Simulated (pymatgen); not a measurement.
# SiP₂O₇ with part of its Si replaced by Ge

SiP₂O₇ in the monoclinic space group P2₁/c, a = 4.345 Å, b = 7.235 Å, c = 6.356 Å and β = 103.7° (computed by DFT). Kinematic patterns for neutrons of 1.494 Å, with 40 % of the Si atoms replaced at random by Ge. Each pattern is scaled to its strongest line.

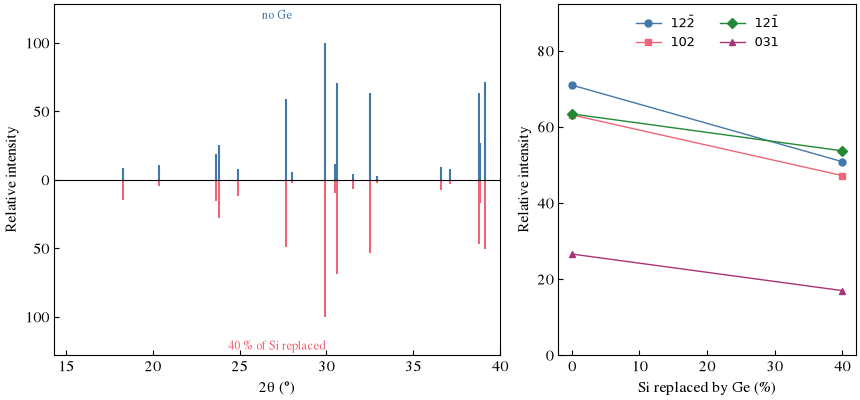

(122̄) at 39.14° changes most, from 71 % of the strongest line to 51 %. For neutrons Si has a scattering length of 4.1 fm and Ge one of 8.2 fm, so the site's average goes to 5.8 fm. The cell was kept fixed, so the lines stay where they are; in a real solid solution the lattice constants would change too and shift them. Whether SiP₂O₇ takes this structure at room conditions isn't tested here.

What the underlying runs cost (pymatgen, neutron powder pattern, SiP2O7): 2 runs, 1.3 s each, on 1 thread of Arm Neoverse V2, shared host.
